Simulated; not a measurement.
# Geometry relaxation of Al

System: Al (2 atoms in the cell).
Method: DFT, LDA, plane waves, PAW, no spin polarisation.

The structure derives from a Materials Project entry. Figures and captions count atoms from 1; the log counts them from 0 in places.

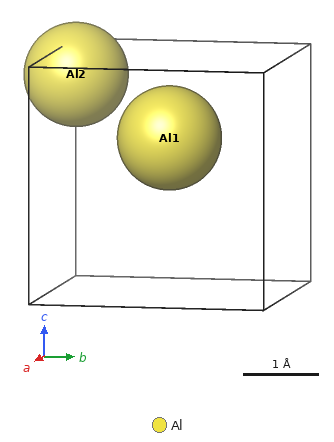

*The starting structure (spheres-only view of the cell of the calculation, seen slightly off an axis; atoms are numbered from 1 in the order of the input).*

**Input file**
```yaml
crystal:
  lattice:
    - [0.0, -3.2350204435, 0.0]
    - [-3.2350204435, 0.0, 0.0]
    - [0.0, 0.0, -3.2350204435]
  atoms:
    - { symbol: Al, position: [0.3680745271, 0.4724452445, 0.6362476588] }
    - { symbol: Al, position: [0.1319254729, 0.0275547555, -0.1362476588] }
kpoints:
  mp_grid: { grid: [10, 10, 10] }
hamiltonian:
  xc: lda
scf:
  occupations: { method: gaussian, width: 0.15 }
output:
  forces: true
  eigenvalues: true
  stress: true
relax:
  adjacent_minimum: "off"
  f_tol: 0.01
  max_steps: 80
```

Command:
```bash
dft run input.yaml --threads 1 --pin off --max-ram 2560MiB --backend cpu --events-out ev --progress --plain --runs-dir out
```

**Output**
```
Warning: output.stress: scf.convergence.dr2_threshold = 1e-7 eV (the SCF's general default) is looser than the 2e-10 eV advised for a printed stress (1e-10 eV for each atom of the cell: 2). What an SCF threshold leaves in a stress goes as its square root, and in the free energy as the threshold itself, and one threshold admits the most on a small cell: of the crystals measured, under no hybrid functional and no lock of the moments, on runs that ended without the residual-converged pass, on stresses that held no estimate of that error, the worst erred by over 100 MPa in a component at 1e-7 eV an atom and by under 5 at 1e-10. Every solve of this run answers to scf.convergence.dr2_threshold, and the tensor of one is reported: a single SCF on the reported geometry and on this run's grids (its basis.xc_grid and basis.ecutrho_ratio typed), with scf.convergence.dr2_threshold at 2e-10 eV or tighter, prints it and tightens no other solve. Else set scf.convergence.dr2_threshold to 2e-10 eV or tighter. The threshold is an SCF's pass mark: one that does not reach it within its budget of iterations ends unconverged, or closes short of it on a stop that the run arms, and scf.convergence.dr2_threshold's page says what that costs each kind of run
Engine: dft, x86_64-unknown-linux-gnu
Pseudopotentials: kind: paw
Pseudopotential: Al, paw, valence charge 3, recommended cutoff 420 eV (normal), Al.paw
Functional definition: SPW92
  exchange = slater_x
  correlation = pw_c
Crystal: 2 atoms, lattice volume = 33.856 Å³
Basis set: ecut = 420 eV, 691 PW (Γ)
Bands: 7, of which v1, the nominal top of the filled ones, is band 3 counted from 1 (2 counted from 0)
Symmetry: 2 space group operations
Space group: P-1 (ITA 2), of the structure as read, at distance tolerance 3.2e-5 Å
k-points: 504 of 1000
Non-local potential: Al, projectors of the file, l = 0: 2, l = 1: 2, l = 2: 1
PAW form: soft (Blöchl's): semilocal exchange-correlation on the pseudo side does not see the compensation charge
PAW frozen core: Al, regenerated for the run's functional, and the local potential with it (the file was generated under x = pbe(κ = 0.804, μ = 0.2195149727645171), c = pbe(β = 0.06672455060314922))
PAW one-centre angular grid: Al, 110 points (default); XC on 64 Gauss nodes
Initial density: superposition of atomic densities (neutral atoms: chi_scale 0, normalization atom), corrected by the library's trained network
Initial wavefunctions: pseudopotential atomic-orbital guess
Functional: x = slater, c = lda
SCF iter   1: F=—  HF=-1019.868963 eV  |F-HF|=—  |Δ(HF+E_count)|=         —  Δρ=3.60e-3  dr2=3.09e-3  ethr=1.77e-3  ⟨swp⟩=5.4  Hψ=32158  notcnv=0
preconditioner: auto → none  [metal: Δε(μ)=0.009 eV  Ē_g=8.635 eV  σ=0.150 eV  W_gap=0.04  n_scr=6 (ndim 8)  ℏωp=15.6 eV  f_vac=0.000  D(μ)=0.81/eV (n_scr^D=6)  sad-step TF]
SCF iter   2: F=—  HF=-1019.868635 eV  |F-HF|=—  |Δ(HF+E_count)|=   3.28e-4  Δρ=2.09e-3  dr2=1.06e-3  ethr=5.15e-5  ⟨swp⟩=1.1  Hψ=7612  notcnv=0
SCF iter   3: F=—  HF=-1019.868490 eV  |F-HF|=—  |Δ(HF+E_count)|=   1.46e-4  Δρ=3.90e-4  dr2=7.98e-5  ethr=1.76e-5  ⟨swp⟩=2.0  Hψ=4929  notcnv=0
SCF iter   4: F=—  HF=-1019.868461 eV  |F-HF|=—  |Δ(HF+E_count)|=   2.85e-5  Δρ=9.27e-5  dr2=3.08e-6  ethr=1.33e-6  ⟨swp⟩=1.8  Hψ=4408  notcnv=0
iter 5 did not close the SCF: its close was put off for the readings that it lacked (scf_convergence_deferred on its scf_iter line)
SCF iter   5: F=-1019.868459 eV  HF=-1019.868460 eV  |F-HF|=6.05e-7  |Δ(HF+E_count)|=   1.21e-6  Δρ=4.07e-5  dr2=8.87e-7  ethr=5.13e-8  ⟨swp⟩=2.2  Hψ=4878  notcnv=0
SCF iter   6: F=-1019.868460 eV  HF=-1019.868460 eV  |F-HF|=1.04e-7  |Δ(HF+E_count)|=   2.79e-7  Δρ=1.70e-5  dr2=1.52e-7  ethr=1.48e-8  ⟨swp⟩=3.4  Hψ=13665  notcnv=0
SCF 1 converged in 6 iterations: F = -1019.868460 eV  dr2 = 1.52e-7
  greatest PAW one-centre occupation: 0.572 electrons in one spin orbital (limit 2), on the Al atom at site 1 (counted from 0), in its partial waves of l = 0
relax step   1: F+E_penalty+E_count = -1019.86845951 eV  Δ(F+E_penalty+E_count) = +0.000e0 eV  max|allowed force component| = 8.951e0 eV/Å  Δτ_max = 0.0000 Å  (6 SCF iters, dr2 threshold 2.50e-6 eV, accepted)
Initial density: handed on by an earlier stage of this run
Initial wavefunctions: those handed on with the density
iter 1 solved again at ethr=9.88e-4 eV; its pass at ethr=3.10e-3 eV (dr2=5.93e-2 eV) is discarded
SCF iter   1: F=—  HF=-1023.643737 eV  |F-HF|=—  |Δ(HF+E_count)|=         —  Δρ=1.32e-2  dr2=5.87e-2  ethr=9.88e-4  ⟨swp⟩=1.0  Hψ=35345  notcnv=0  defer=48
preconditioner: auto → none  [metal: Δε(μ)=0.024 eV  Ē_g=8.629 eV  σ=0.150 eV  W_gap=0.09  n_scr=6 (ndim 8)  ℏωp=15.6 eV  f_vac=0.000  D(μ)=0.84/eV (n_scr^D=6)]
SCF iter   2: F=—  HF=-1023.616845 eV  |F-HF|=—  |Δ(HF+E_count)|=   2.69e-2  Δρ=5.27e-3  dr2=4.59e-3  ethr=9.78e-4  ⟨swp⟩=2.0  Hψ=4668  notcnv=0  defer=48
SCF iter   3: F=—  HF=-1023.614046 eV  |F-HF|=—  |Δ(HF+E_count)|=   2.80e-3  Δρ=1.40e-3  dr2=3.01e-4  ethr=7.66e-5  ⟨swp⟩=1.0  Hψ=3504  notcnv=0  defer=64
SCF iter   4: F=—  HF=-1023.613894 eV  |F-HF|=—  |Δ(HF+E_count)|=   1.51e-4  Δρ=7.50e-5  dr2=1.33e-6  ethr=5.02e-6  ⟨swp⟩=1.5  Hψ=4005  notcnv=0  defer=65
SCF iter   5: F=-1023.613895 eV  HF=-1023.613895 eV  |F-HF|=5.14e-8  |Δ(HF+E_count)|=   1.56e-7  Δρ=1.17e-5  dr2=8.00e-8  ethr=2.22e-8  ⟨swp⟩=5.5  Hψ=17488  notcnv=0
SCF 2 converged in 5 iterations: F = -1023.613895 eV  dr2 = 8.00e-8
  greatest PAW one-centre occupation: 0.516 electrons in one spin orbital (limit 2), on the Al atom at site 1 (counted from 0), in its partial waves of l = 0
relax step   2: F+E_penalty+E_count = -1023.61389457 eV  Δ(F+E_penalty+E_count) = -3.745e0 eV  max|allowed force component| = 4.278e0 eV/Å  Δτ_max = 0.1962 Å  (5 SCF iters, dr2 threshold 1.00e-4 eV, accepted)
iter 1 solved again at ethr=1.80e-3 eV; its pass at ethr=3.10e-3 eV (dr2=1.08e-1 eV) is discarded
SCF iter   1: F=—  HF=-1025.185193 eV  |F-HF|=—  |Δ(HF+E_count)|=         —  Δρ=1.41e-2  dr2=1.07e-1  ethr=1.80e-3  ⟨swp⟩=1.0  Hψ=34423  notcnv=0  defer=22
preconditioner: auto → none  [metal: Δε(μ)=0.002 eV  Ē_g=8.619 eV  σ=0.150 eV  W_gap=0.01  n_scr=6 (ndim 8)  ℏωp=15.6 eV  f_vac=0.000  D(μ)=1.12/eV (n_scr^D=6)]
SCF iter   2: F=—  HF=-1025.144377 eV  |F-HF|=—  |Δ(HF+E_count)|=   4.08e-2  Δρ=4.20e-3  dr2=4.00e-3  ethr=1.79e-3  ⟨swp⟩=2.8  Hψ=5733  notcnv=0  defer=22
SCF iter   3: F=—  HF=-1025.142988 eV  |F-HF|=—  |Δ(HF+E_count)|=   1.39e-3  Δρ=1.42e-3  dr2=3.74e-4  ethr=6.67e-5  ⟨swp⟩=1.1  Hψ=3907  notcnv=0  defer=59
SCF iter   4: F=—  HF=-1025.142863 eV  |F-HF|=—  |Δ(HF+E_count)|=   1.25e-4  Δρ=4.37e-5  dr2=5.04e-7  ethr=6.23e-6  ⟨swp⟩=1.0  Hψ=3454  notcnv=0  defer=68
SCF iter   5: F=-1025.142863 eV  HF=-1025.142863 eV  |F-HF|=2.35e-8  |Δ(HF+E_count)|=   2.89e-7  Δρ=8.53e-6  dr2=3.93e-8  ethr=8.40e-9  ⟨swp⟩=5.1  Hψ=16975  notcnv=0
SCF 3 converged in 5 iterations: F = -1025.142863 eV  dr2 = 3.93e-8
  greatest PAW one-centre occupation: 0.485 electrons in one spin orbital (limit 2), on the Al atom at site 1 (counted from 0), in its partial waves of l = 0
relax step   3: F+E_penalty+E_count = -1025.14286294 eV  Δ(F+E_penalty+E_count) = -1.529e0 eV  max|allowed force component| = 1.422e0 eV/Å  Δτ_max = 0.2000 Å  (5 SCF iters, dr2 threshold 1.00e-4 eV, accepted)
iter 1 solved again at ethr=1.59e-3 eV; its pass at ethr=3.10e-3 eV (dr2=9.57e-2 eV) is discarded
SCF iter   1: F=—  HF=-1025.576225 eV  |F-HF|=—  |Δ(HF+E_count)|=         —  Δρ=1.22e-2  dr2=9.55e-2  ethr=1.59e-3  ⟨swp⟩=1.0  Hψ=34058  notcnv=0  defer=13
preconditioner: auto → none  [metal: Δε(μ)=0.036 eV  Ē_g=8.650 eV  σ=0.150 eV  W_gap=0.13  n_scr=6 (ndim 8)  ℏωp=15.6 eV  f_vac=0.000  D(μ)=1.12/eV (n_scr^D=6)]
SCF iter   2: F=—  HF=-1025.542435 eV  |F-HF|=—  |Δ(HF+E_count)|=   3.38e-2  Δρ=3.54e-3  dr2=4.00e-3  ethr=1.59e-3  ⟨swp⟩=2.3  Hψ=4697  notcnv=0  defer=13
SCF iter   3: F=—  HF=-1025.541701 eV  |F-HF|=—  |Δ(HF+E_count)|=   7.33e-4  Δρ=1.17e-3  dr2=3.24e-4  ethr=6.67e-5  ⟨swp⟩=1.4  Hψ=3821  notcnv=0  defer=40
SCF iter   4: F=-1025.541665 eV  HF=-1025.541665 eV  |F-HF|=9.06e-8  |Δ(HF+E_count)|=   3.64e-5  Δρ=2.37e-5  dr2=2.15e-7  ethr=1.67e-6  ⟨swp⟩=5.1  Hψ=20408  notcnv=0
Mixer restart at iter 4: flushing history
SCF iter   5: F=-1025.541665 eV  HF=-1025.541665 eV  |F-HF|=8.60e-8  |Δ(HF+E_count)|=   3.35e-7  Δρ=2.49e-5  dr2=2.24e-7  ethr=3.58e-9  ⟨swp⟩=1.0  Hψ=27167  notcnv=0
SCF 4 converged in 5 iterations: F = -1025.541665 eV  dr2 = 2.24e-7
  greatest PAW one-centre occupation: 0.477 electrons in one spin orbital (limit 2), on the Al atom at site 1 (counted from 0), in its partial waves of l = 0
relax step   4: F+E_penalty+E_count = -1025.54166515 eV  Δ(F+E_penalty+E_count) = -3.988e-1 eV  max|allowed force component| = 1.174e-1 eV/Å  Δτ_max = 0.2000 Å  (5 SCF iters, dr2 threshold 1.00e-4 eV, accepted)
SCF iter   1: F=—  HF=-1025.547019 eV  |F-HF|=—  |Δ(HF+E_count)|=         —  Δρ=1.51e-3  dr2=1.46e-3  ethr=2.82e-4  ⟨swp⟩=3.1  Hψ=17567  notcnv=0  defer=93
preconditioner: auto → none  [metal: Δε(μ)=0.081 eV  Ē_g=8.651 eV  σ=0.150 eV  W_gap=0.29  n_scr=6 (ndim 8)  ℏωp=15.6 eV  f_vac=0.000  D(μ)=1.12/eV (n_scr^D=6)]
SCF iter   2: F=—  HF=-1025.546521 eV  |F-HF|=—  |Δ(HF+E_count)|=   4.98e-4  Δρ=4.51e-4  dr2=6.53e-5  ethr=2.44e-5  ⟨swp⟩=1.0  Hψ=7560  notcnv=0  defer=92
SCF iter   3: F=—  HF=-1025.546511 eV  |F-HF|=—  |Δ(HF+E_count)|=   1.04e-5  Δρ=1.50e-4  dr2=5.51e-6  ethr=1.09e-6  ⟨swp⟩=1.0  Hψ=3437  notcnv=0  defer=92
SCF iter   4: F=-1025.546511 eV  HF=-1025.546511 eV  |F-HF|=2.67e-9  |Δ(HF+E_count)|=   3.78e-7  Δρ=2.70e-6  dr2=4.49e-9  ethr=1.44e-8  ⟨swp⟩=6.0  Hψ=19171  notcnv=0
SCF 5 converged in 4 iterations: F = -1025.546511 eV  dr2 = 4.49e-9
relax step   5: F+E_penalty+E_count = -1025.54651053 eV  Δ(F+E_penalty+E_count) = -4.845e-3 eV  max|allowed force component| = 2.625e-3 eV/Å  Δτ_max = 0.0266 Å  (4 SCF iters, dr2 threshold 8.62e-7 eV, accepted)
iter 1 solved again at ethr=7.47e-11 eV; its pass at ethr=3.10e-3 eV (dr2=4.48e-9 eV) is discarded
SCF iter   1: F=—  HF=-1025.546511 eV  |F-HF|=—  |Δ(HF+E_count)|=         —  Δρ=2.70e-6  dr2=4.49e-9  ethr=7.47e-11  ⟨swp⟩=1.0  Hψ=19176  notcnv=0
preconditioner: auto → none  [metal: Δε(μ)=0.081 eV  Ē_g=8.650 eV  σ=0.150 eV  W_gap=0.29  n_scr=6 (ndim 8)  ℏωp=15.6 eV  f_vac=0.000  D(μ)=1.12/eV (n_scr^D=6)]
SCF iter   2: F=-1025.546511 eV  HF=-1025.546511 eV  |F-HF|=4.27e-11  |Δ(HF+E_count)|=   1.50e-9  Δρ=7.90e-7  dr2=1.91e-10  ethr=7.47e-11  ⟨swp⟩=3.0  Hψ=8106  notcnv=0
SCF 6 converged in 2 iterations: F = -1025.546511 eV  dr2 = 1.91e-10
relax step   6: F+E_penalty+E_count = -1025.54651053 eV  Δ(F+E_penalty+E_count) = -1.117e-9 eV  max|allowed force component| = 2.637e-3 eV/Å  Δτ_max = 0.0000 Å  (2 SCF iters, accepted)
```

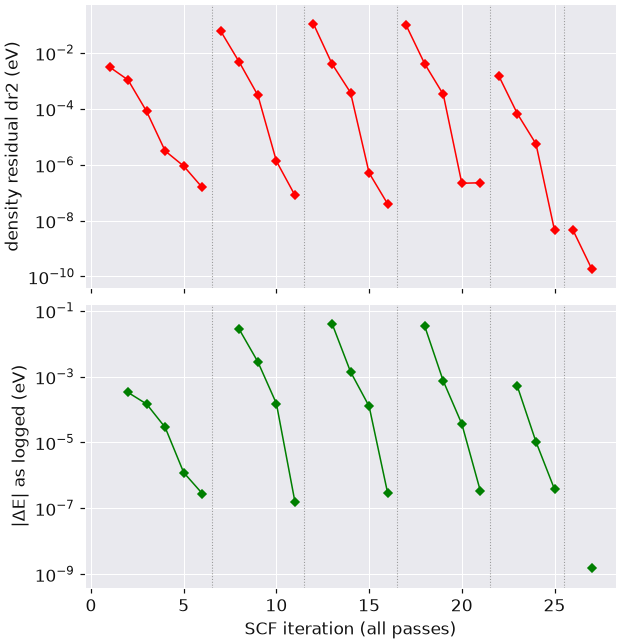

*Convergence of the self-consistent field: density residual dr2 and size of the energy change against the SCF iteration. The dotted lines part the SCF passes of the relaxation: geometry steps, rejected trials and re-solves on a re-selected basis.*

The 6 passes take 2 to 6 iterations each, 27 in all.

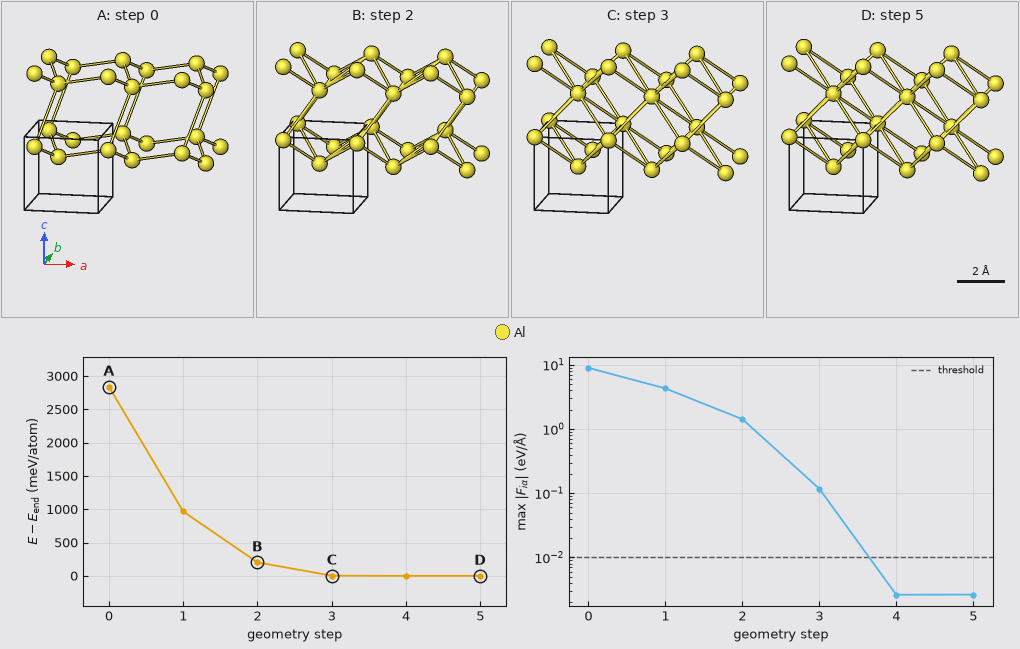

*Frames of the relaxation (ball-and-stick view of the cell of the calculation, repeated 3 × 2 × 2, seen slightly off an axis) above the curves, on which the letters mark them (the first geometry is step 0 here and step 1 in the log).*

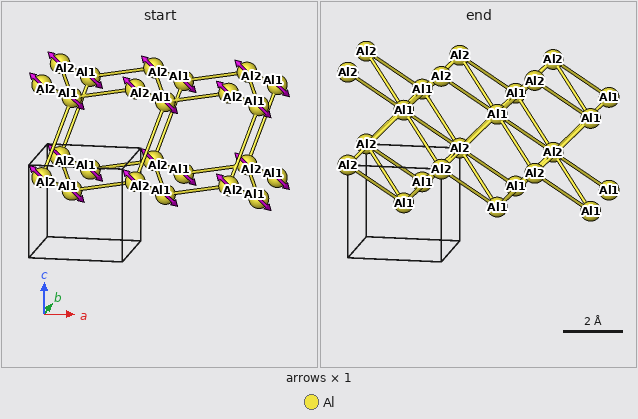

*Before (left) and after (right) the relaxation, at one scale (ball-and-stick view of the cell of the calculation, repeated 3 × 2 × 2, seen slightly off an axis). The pink arrows give the displacements, at true length.*

After 5 geometry steps the energy has fallen by 2839 meV per atom. Largest force component: 9 eV/Å at the start, 0.0026 eV/Å at the end. The largest moves, 0.62 Å, are those of Al1 and Al2. The cell doesn't change. Among the contacts that change: Al1–Al2 3.947 → 2.803 Å. New bonds form: Al1–Al2 (3.80 → 2.80 Å), Al1–Al2 (3.95 → 2.80 Å). Among the angles that change: Al2–Al1–Al2 113.0° → 70.5°, Al2–Al1–Al2 129.7° → 109.5°, Al2–Al1–Al2 128.1° → 109.5°. The space group (tolerance 0.01 Å) goes from P-1 (No. 2) to Im-3m (No. 229). (Atoms are counted from 1 in the order of the input.)

```
SCF converged after 2 iterations
Free energy (F): -1025.546511 eV
Harris-Foulkes:  -1025.546511 eV  (|F-HF|=4.27e-11)
Internal energy: -1025.533922 eV  (E = F + TS)
E sigma→0 (E₀):  -1025.540216 eV
Entropy (-TS):   -0.012588 eV (-6.294 meV/atom)
Fermi energy:    7.510937 eV
--- Per-component energies (eV) ---
  E_band       = 18.976592
  E_kinetic    = 44.786161
  E_local      = 17.672234  (includes V_loc(G=0)·N_el)
  E_nonlocal   = 22.315433
  E_hartree    = 0.120950
  E_xc         = -78.330128
  E_vxc        = -58.125835  (∫ρ·V_xc dr)
  E_paw        = -886.420188  (= ΣΔE_a)
  E_vpaw       = -7.913294  (= ΣTr[D̂ρ^β])
  E_aug_tail   = -0.000007  (compensation charges beyond the density's cutoff)
  E_ewald      = -145.789809
  E_core_change = 0.111433  (= ΣΔE_core)
  E_smearing   = -0.012588  (= −TS)
  E_closure    = 0.000000  (closes the sum)
  Σ components = -1025.546511   (vs F -1025.546511, Δ=0.00e0)
--- Forces (eV/Å), atoms counted from 1 ---
  atom   1  Al    -0.00263660    -0.00215387     0.00086663
  atom   2  Al     0.00263660     0.00215387    -0.00086663
  max |Σ_I F_I| component: 0.00e0 eV/Å
--- Stress (GPa, compression-positive) ---
       -2.573896       0.000053      -0.000033
        0.000053      -2.573887      -0.000027
       -0.000033      -0.000027      -2.573873
  P = ⅓ Tr σ = -2.5739 GPa (-25.739 kbar)
--- Band table (eV; the first three rows and the last of 504) ---
  k-point 0: bands = ["-3.4428", "9.2793", "9.2793", "9.2793", "10.5506", "10.5506", "12.5505"]
  k-point 1: bands = ["-3.3017", "7.4915", "9.4028", "9.4028", "10.6920", "11.7013", "13.5445"]
  k-point 2: bands = ["-2.8791", "5.3090", "9.7723", "9.7723", "11.1158", "12.3578", "16.1264"]
  k-point 503: bands = ["6.5719", "6.5726", "6.5743", "6.5756", "6.5773", "6.5780", "7.6063"]
--- Relaxed structure (6 steps of the walk, 6 accepted, 0 SCFs on fresh bases) ---
  F+E_penalty+E_count = -1025.54651053 eV   max|allowed force component| = 2.637e-3 eV/Å
  atoms:
    - { symbol: Al, position: [0.49989870776595946, 0.49987607766343983, 0.5000408267191117] }
    - { symbol: Al, position: [0.0001012922340405293, 0.00012392233656016274, -4.082671911156308e-5] }
```

**Trajectory as extended XYZ (Å, eV, eV/Å), 6 frames, from step=1 to step=6**
```
2
Lattice="0.0000 -3.2350 0.0000 -3.2350 0.0000 0.0000 0.0000 0.0000 -3.2350" Properties=species:S:1:pos:R:3:forces:R:3 step=1 energy=-1019.86846
Al   -1.5284   -1.1907   -2.0583   -7.4331  -8.9513   8.6654
Al   -0.0891   -0.4268    0.4408    7.4331   8.9513  -8.6654
2
Lattice="0.0000 -3.2350 0.0000 -3.2350 0.0000 0.0000 0.0000 0.0000 -3.2350" Properties=species:S:1:pos:R:3:forces:R:3 step=2 energy=-1023.61389
Al   -1.5499   -1.3292   -1.9210   -2.1946  -4.2784   4.2243
Al   -0.0676   -0.2883    0.3034    2.1946   4.2784  -4.2243
2
Lattice="0.0000 -3.2350 0.0000 -3.2350 0.0000 0.0000 0.0000 0.0000 -3.2350" Properties=species:S:1:pos:R:3:forces:R:3 step=3 energy=-1025.14286
Al   -1.5630   -1.4567   -1.7674   -0.6507  -1.4223   1.3790
Al   -0.0545   -0.1608    0.1499    0.6507   1.4223  -1.3790
2
Lattice="0.0000 -3.2350 0.0000 -3.2350 0.0000 0.0000 0.0000 0.0000 -3.2350" Properties=species:S:1:pos:R:3:forces:R:3 step=4 energy=-1025.54166
Al   -1.6060   -1.5998   -1.6345   -0.0767  -0.1174   0.1127
Al   -0.0115   -0.0177    0.0170    0.0767   0.1174  -0.1127
2
Lattice="0.0000 -3.2350 0.0000 -3.2350 0.0000 0.0000 0.0000 0.0000 -3.2350" Properties=species:S:1:pos:R:3:forces:R:3 step=5 energy=-1025.54651
Al   -1.6171   -1.6172   -1.6176   -0.0026  -0.0021   0.0008
Al   -0.0004   -0.0003    0.0001    0.0026   0.0021  -0.0008
2
Lattice="0.0000 -3.2350 0.0000 -3.2350 0.0000 0.0000 0.0000 0.0000 -3.2350" Properties=species:S:1:pos:R:3:forces:R:3 step=6 energy=-1025.54651
Al   -1.6171   -1.6172   -1.6176   -0.0026  -0.0022   0.0009
Al   -0.0004   -0.0003    0.0001    0.0026   0.0022  -0.0009
```

**Summary**

```json
{"quantity": "outcome", "value": "converged"}
{"quantity": "space group (tolerance 0.01 Å)", "value": "P-1 (2) → Im-3m (229)"}
{"quantity": "electrons treated", "value": "6"}
{"quantity": "free energy", "value": "−1025.5465 eV"}
{"quantity": "Fermi energy", "value": "7.511 eV"}
{"quantity": "gap on the k-point mesh", "value": "none (metallic)"}
{"quantity": "pressure", "value": "−2.57 GPa"}
{"quantity": "final volume", "value": "33.86 Å³"}
{"quantity": "largest force (length of the vector) at the end", "value": "0.004 eV/Å"}
{"quantity": "final cell", "value": "a = 3.235 Å, b = 3.235 Å, c = 3.235 Å, α = 90.00°, β = 90.00°, γ = 90.00°"}
{"quantity": "hardware", "value": "1 thread of Intel Xeon @ 2.50GHz (Skylake/Cascade Lake), 32 GiB of memory available, shared host"}
{"quantity": "wall time", "value": "47 s"}
{"quantity": "peak memory", "value": "0.47 GiB"}
```

Settings chosen away from the usual ones: hamiltonian.xc set to lda (from pbe); basis.ecutwfc removed. Notes on the run: the SCF threshold is looser than advised for the printed stress.
